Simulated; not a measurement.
# C2H7BSi: single points with varied inputs

How do the results and run time of C2H7BSi respond when the settings are drawn wide?

Computed with an electronic-structure code, Gaussian basis. Level: the settings change from run to run.

### Step 1. The molecule

The structure was relaxed beforehand with PBE0-D4 in a triple-zeta def2 set.

SMILES `B1CC[SiH2]1`, 11 atoms, charge 0, spin multiplicity 1.

Atoms are counted from 1 here; the program's logs count them from 0.

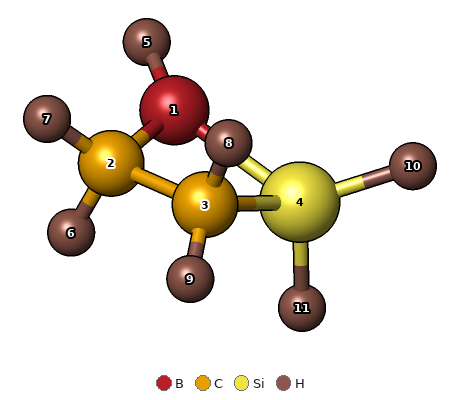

The structure; boron red, carbon amber, silicon yellow, hydrogen brown; atoms are numbered from 1 in the order of the file.

### Step 2. r2SCAN0/cc-pVDZ

This run has charge +1, multiplicity 2, D3(BJ) dispersion.

in.yaml

```yaml
crystal:
  periodic: [false, false, false]
  atoms:
    - {symbol: B, position_ang: [-0.591788, 0.743803, -1.006188]}
    - {symbol: C, position_ang: [-0.355518, 0.908560, 0.539631]}
    - {symbol: C, position_ang: [0.692086, -0.209550, 0.806717]}
    - {symbol: Si, position_ang: [0.158315, -1.119603, -0.781095]}
    - {symbol: H, position_ang: [-0.993826, 1.534088, -1.804638]}
    - {symbol: H, position_ang: [-1.326442, 0.607828, 0.974844]}
    - {symbol: H, position_ang: [-0.142664, 1.897074, 0.960512]}
    - {symbol: H, position_ang: [1.705099, 0.183812, 0.689044]}
    - {symbol: H, position_ang: [0.631972, -0.701934, 1.777895]}
    - {symbol: H, position_ang: [1.193729, -1.771313, -1.634419]}
    - {symbol: H, position_ang: [-0.905563, -2.129567, -0.501703]}
basis:
  gaussian: {orbitals: cc-pVDZ}
total_charge: 1
magnetization: {spin_polarized: true, initial_magnetization: 1}
hamiltonian: {xc: {name: r2SCAN0}, dispersion: d3bj}
```

On the command line:

```sh
$ dft run in.yaml --threads 2 --pin off --events-out ev --progress --plain --max-ram 4352MiB
```

Output:

```text
Warning: the engine holds no damping parameters fitted to this dispersion correction and functional, so the run takes those fitted to r2scan0 beside the three-body term, which d3bj leaves out (hamiltonian.dispersion, under Limitations)
Functional definition: r2SCAN0
  name "r2SCAN0"
  cite "Bursch, Neugebauer, Ehlert & Grimme, J. Chem. Phys. 156, 134105 (2022) doi:10.1063/5.0086040"
  cite "Furness, Kaplan, Ning, Perdew & Sun, J. Phys. Chem. Lett. 11, 8208 (2020) doi:10.1021/acs.jpclett.0c02405"
  cite "Furness, Kaplan, Ning, Perdew & Sun, J. Phys. Chem. Lett. 11, 9248 (2020) doi:10.1021/acs.jpclett.0c03077"
  parent r2scan
  parameter a = 0.25
  parameter k0 = 0.174
  parameter k1 = 0.065
  parameter a1 = 4.9479
  exchange = (1 - a)*r2scan_x(k0 = k0, k1 = k1, a1 = a1) + a*exact_x
  correlation = r2scan_c
878 factors; integrals over basis functions are off by at most 1.1e-3 eV
mean field evaluation 1: about -10717.4438 eV, gradient 4.5e1 eV
mean field evaluation 2: about -10696.4581 eV, gradient 7.1e1 eV
mean field evaluation 4: about -10727.8928 eV, gradient 3.9e0 eV
mean field evaluation 8: about -10728.2137 eV, gradient 3.1e-1 eV
mean field evaluation 16: about -10728.2182 eV, gradient 5.6e-3 eV
mean field evaluation 32: about -10728.2182 eV, gradient 3.5e-5 eV
mean field -10728.21824564 eV, -394.2547486799 hartree, gradient 6.3e-6 eV, S^2 0.754313; 2 other end points of the search recorded, 0 dependent functions left out
reference -10728.21825497 eV, -394.2547490228 hartree; 19, 18 occupied and 76, 77 virtual orbitals, 878 factors
Total energy: -10728.28991811 eV, -394.2573825944 hartree
```

Run time: 7.5 s. Hardware: 2 threads of Arm Neoverse V2, shared host.

⟨S²⟩ 0.754.

### Step 3. B2PLYP/def2-mTZVPP

Options: the search for lower states set to light.

Changes to in.yaml since step 2:

```diff
@@ -15,5 +15,4 @@
 basis:
-  gaussian: {orbitals: cc-pVDZ}
-total_charge: 1
-magnetization: {spin_polarized: true, initial_magnetization: 1}
-hamiltonian: {xc: {name: r2SCAN0}, dispersion: d3bj}
+  gaussian: {orbitals: def2-mTZVPP}
+hamiltonian: {xc: {name: B2PLYP}}
+scf: {lower_state_search: light}
```

Launched as before.

Output (excerpt; [...] marks lines left out):

```text
Functional definition: B2PLYP
  name "B2PLYP"
  cite "Grimme, J. Chem. Phys. 124, 034108 (2006) doi:10.1063/1.2148954"
  cite "Becke, Phys. Rev. A 38, 3098 (1988) doi:10.1103/PhysRevA.38.3098"
  cite "Lee, Yang & Parr, Phys. Rev. B 37, 785 (1988) doi:10.1103/PhysRevB.37.785"
[...]
1118 factors; integrals over basis functions are off by at most 1.2e-3 eV
[...]
mean field -10730.17748423 eV, -394.3267493698 hartree, gradient 5.1e-6 eV, S^2 0.000000; 0 other end points of the search recorded, 0 dependent functions left out
8 core orbitals not correlated: weight in the atoms' cores, before any rotation towards them, 1.000 or more for the frozen orbitals, at most 0.000 for the correlated occupied ones
reference -10730.17765999 eV, -394.3267558291 hartree; 11, 11 occupied and 100, 100 virtual orbitals, 1118 factors
second order -15.98794906 eV of doubles, -0.00000000 eV of singles
Total energy: -10734.49440624 eV, -394.4853933277 hartree
```

Run time: 2.4 s. Hardware: 2 threads of Arm Neoverse V2, shared host.

### Step 4. HF/def2-TZVPD

Options: coordinates scaled by 0.92, high accuracy.

in.yaml

```yaml
crystal:
  periodic: [false, false, false]
  atoms:
    - {symbol: B, position_ang: [-0.544445, 0.684299, -0.925693]}
    - {symbol: C, position_ang: [-0.327077, 0.835875, 0.496461]}
    - {symbol: C, position_ang: [0.636720, -0.192786, 0.742180]}
    - {symbol: Si, position_ang: [0.145650, -1.030035, -0.718608]}
    - {symbol: H, position_ang: [-0.914320, 1.411361, -1.660267]}
    - {symbol: H, position_ang: [-1.220327, 0.559202, 0.896856]}
    - {symbol: H, position_ang: [-0.131251, 1.745308, 0.883671]}
    - {symbol: H, position_ang: [1.568691, 0.169107, 0.633921]}
    - {symbol: H, position_ang: [0.581414, -0.645779, 1.635663]}
    - {symbol: H, position_ang: [1.098231, -1.629608, -1.503666]}
    - {symbol: H, position_ang: [-0.833118, -1.959202, -0.461567]}
basis:
  gaussian: {orbitals: def2-TZVPD}
hamiltonian: {xc: {name: HF}}
accuracy: high
output: {forces: true}
```

Launched as before.

Output (excerpt; [...] marks lines left out):

```text
Functional definition: HF
  name "HF"
  cite "Fock, Z. Phys. 61, 126 (1930) doi:10.1007/BF01340294"
  parent pbe
[...]
3552 factors; integrals over basis functions are off by at most 3.7e-9 eV
[...]
mean field -10703.30409980 eV, -393.3391707077 hartree, gradient 6.7e-8 eV, S^2 0.000000; 0 other end points of the search recorded, 0 dependent functions left out
[...]
reference -10703.30409980 eV, -393.3391707077 hartree; 19, 19 occupied and 198, 198 virtual orbitals, 3552 factors
Total energy: -10703.30409980 eV, -393.3391707077 hartree
Atom 0 at    -0.544445     0.684299    -0.925693 Å, force    -1.122294     0.788826    -3.382090 eV/Å
Atom 1 at    -0.327077     0.835875     0.496461 Å, force    -0.240160     1.644466     1.199626 eV/Å
Atom 2 at     0.636720    -0.192786     0.742180 Å, force     1.243402    -1.371962     1.252903 eV/Å
Atom 3 at     0.145650    -1.030035    -0.718608 Å, force     0.268235    -2.033794    -1.742938 eV/Å
Atom 4 at    -0.914320     1.411361    -1.660267 Å, force    -0.986573     1.991640    -1.876418 eV/Å
Atom 5 at    -1.220327     0.559202     0.896856 Å, force    -3.079822    -0.816175     1.298070 eV/Å
Atom 6 at    -0.131251     1.745308     0.883671 Å, force     0.612738     3.220560     1.364051 eV/Å
Atom 7 at     1.568691     0.169107     0.633921 Å, force     3.398294     1.225102    -0.296771 eV/Å
Atom 8 at     0.581414    -0.645779     1.635663 Å, force    -0.020714    -1.599966     3.276964 eV/Å
Atom 9 at     1.098231    -1.629608    -1.503666 Å, force     1.882770    -1.203724    -1.572469 eV/Å
Atom 10 at    -0.833118    -1.959202    -0.461567 Å, force    -1.955876    -1.844973     0.479072 eV/Å
Dipole moment:     0.011778     0.106837     0.140680 e Å
```

It took 16 s on 2 threads of Arm Neoverse V2, shared host; peak memory 1.2 GiB.

Largest force 3.650 eV/Å, dipole 0.85 D.

### Step 5. r2SCAN50/def2-TZVPD

Set apart from the defaults: D3(BJ) with three-body dispersion, the search for lower states set to light.

in.yaml

```yaml
crystal:
  periodic: [false, false, false]
  atoms:
    - {symbol: B, position_ang: [-0.591788, 0.743803, -1.006188]}
    - {symbol: C, position_ang: [-0.355518, 0.908560, 0.539631]}
    - {symbol: C, position_ang: [0.692086, -0.209550, 0.806717]}
    - {symbol: Si, position_ang: [0.158315, -1.119603, -0.781095]}
    - {symbol: H, position_ang: [-0.993826, 1.534088, -1.804638]}
    - {symbol: H, position_ang: [-1.326442, 0.607828, 0.974844]}
    - {symbol: H, position_ang: [-0.142664, 1.897074, 0.960512]}
    - {symbol: H, position_ang: [1.705099, 0.183812, 0.689044]}
    - {symbol: H, position_ang: [0.631972, -0.701934, 1.777895]}
    - {symbol: H, position_ang: [1.193729, -1.771313, -1.634419]}
    - {symbol: H, position_ang: [-0.905563, -2.129567, -0.501703]}
basis:
  gaussian: {orbitals: def2-TZVPD}
hamiltonian: {xc: {name: r2SCAN50}, dispersion: d3bjatm}
scf: {lower_state_search: light}
```

Launched as before.

Output (excerpt; [...] marks lines left out):

```text
Functional definition: r2SCAN50
  name "r2SCAN50"
  cite "Bursch, Neugebauer, Ehlert & Grimme, J. Chem. Phys. 156, 134105 (2022) doi:10.1063/5.0086040"
  cite "Furness, Kaplan, Ning, Perdew & Sun, J. Phys. Chem. Lett. 11, 8208 (2020) doi:10.1021/acs.jpclett.0c02405"
  cite "Furness, Kaplan, Ning, Perdew & Sun, J. Phys. Chem. Lett. 11, 9248 (2020) doi:10.1021/acs.jpclett.0c03077"
  parent r2scan
[...]
1335 factors; their error is unknown
[...]
mean field -10738.66737161 eV, -394.6387469764 hartree, gradient 6.6e-5 eV, S^2 0.000000; 0 other end points of the search recorded, 0 dependent functions left out
reference -10738.66738125 eV, -394.6387473306 hartree; 19, 19 occupied and 198, 198 virtual orbitals, 1335 factors
Total energy: -10738.74683697 eV, -394.6416672745 hartree
```

Run time: 6 s. Hardware: 2 threads of Arm Neoverse V2, shared host.

### Step 6. PBE/cc-pVDZ

This run has unrestricted orbitals, a grid of angular degree 11, D4 dispersion.

Changes to in.yaml since step 5:

```diff
@@ -15,4 +15,5 @@
 basis:
-  gaussian: {orbitals: def2-TZVPD}
-hamiltonian: {xc: {name: r2SCAN50}, dispersion: d3bjatm}
-scf: {lower_state_search: light}
+  gaussian: {orbitals: cc-pVDZ, final_grid: {core_spheres: 5, valence_spheres: 4, degree: 11}}
+magnetization: {spin_polarized: true, initial_magnetization: 0}
+hamiltonian: {xc: {name: PBE}, dispersion: d4}
+output: {forces: true}
```

The command is unchanged.

Output (excerpt; [...] marks lines left out):

```text
Functional definition: PBE
  name "PBE"
  cite "Perdew, Burke & Ernzerhof, Phys. Rev. Lett. 77, 3865 (1996) doi:10.1103/PhysRevLett.77.3865"
  parent pbe
[...]
1158 factors; their error is unknown
[...]
mean field -10731.90959322 eV, -394.3904032014 hartree, gradient 3.2e-5 eV, S^2 0.000000; 0 other end points of the search recorded, 0 dependent functions left out
[...]
reference -10731.90960587 eV, -394.3904036663 hartree; 19, 19 occupied and 76, 76 virtual orbitals, 1158 factors
Total energy: -10732.12715137 eV, -394.3983983157 hartree
Atom 0 at    -0.591788     0.743803    -1.006188 Å, force     0.029037    -0.152866     0.095989 eV/Å
Atom 1 at    -0.355518     0.908560     0.539631 Å, force     0.234109     0.014462    -0.150092 eV/Å
Atom 2 at     0.692086    -0.209550     0.806717 Å, force    -0.367992     0.092714    -0.050852 eV/Å
Atom 3 at     0.158315    -1.119603    -0.781095 Å, force    -0.002680    -0.003813    -0.328659 eV/Å
Atom 4 at    -0.993826     1.534088    -1.804638 Å, force    -0.142678     0.298811    -0.318497 eV/Å
Atom 5 at    -1.326442     0.607828     0.974844 Å, force    -0.468197    -0.237924     0.163425 eV/Å
Atom 6 at    -0.142664     1.897074     0.960512 Å, force     0.086871     0.562263     0.209106 eV/Å
Atom 7 at     1.705099     0.183812     0.689044 Å, force     0.547562     0.111613    -0.033925 eV/Å
Atom 8 at     0.631972    -0.701934     1.777895 Å, force     0.080408    -0.227646     0.559969 eV/Å
Atom 9 at     1.193729    -1.771313    -1.634419 Å, force     0.258440    -0.211107    -0.235962 eV/Å
Atom 10 at    -0.905563    -2.129567    -0.501703 Å, force    -0.254881    -0.246508     0.089497 eV/Å
Dipole moment:    -0.003470     0.115131     0.174794 e Å
```

Run time: 1.1 s. Hardware: 2 threads of Arm Neoverse V2, shared host.

Largest force 0.610 eV/Å, dipole 1.01 D, ⟨S²⟩ 0.000.

(Part 1 of 2 ends here.)
